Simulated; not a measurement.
# Which transitions make the dielectric constant of NaI?

NaI (space group Fm3̄m, No. 225), with a = 6.473 Å. The response was computed with r²SCAN, from independent transitions between the bands, on a mesh of 10 × 10 × 10 k-points with the bands interpolated in between, with Gaussian lines of 0.17 eV full width.

All transitions between bands add to the electrons' share of the dielectric constant, ε∞, each weighted by the inverse of its energy.

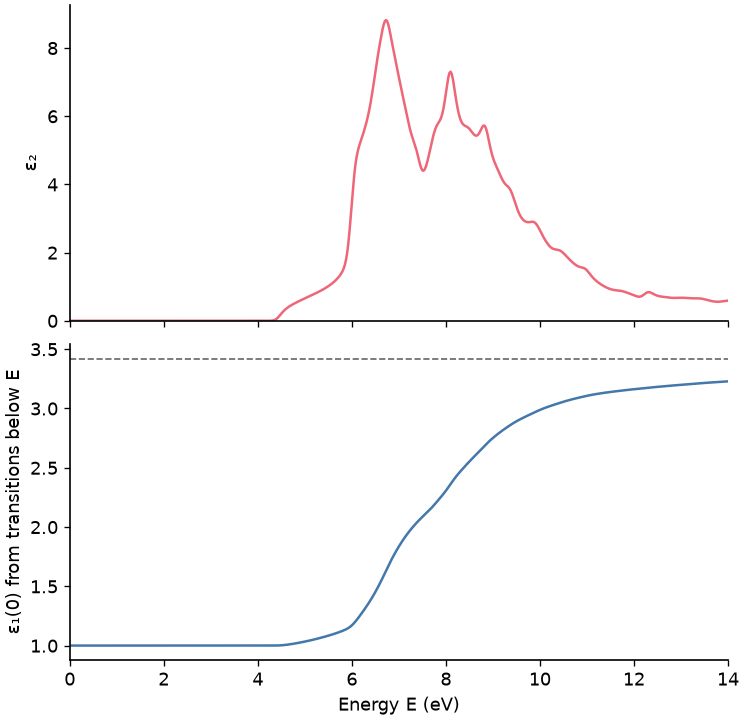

The lower curve adds up the transitions by ε₁(0) = 1 + (2/π) ∫ ε₂(E)/E dE, from zero to the energy on the axis. The dashed line marks where the run's own curve of ε₁ starts, 3.42. Half of what exceeds 1 is reached at 7.8 eV; transitions above 10 eV add 0.43. The integral ends at 3.23, so a small part comes from transitions beyond the plot. Weighted with E instead of 1/E, the same integral counts electrons: up to 14 eV it comes to 7.1 electrons for each NaI.

Without local fields ε∞ as a rule comes out larger than with them. No excitons are included, and in a crystal with so wide a gap they dominate the measured onset. r²SCAN as a rule gives too small a gap, and with it too large a dielectric constant. Spin–orbit coupling, sizeable for I, isn't included.

Run time: 16 s on 4 threads of AMD EPYC 7R43 (Zen 3), shared host (SCF, optical response and bands, r2SCAN, NaI, 2 atoms, k-mesh 6×6×6, cutoff 500 eV, dense mesh 10×10×10).
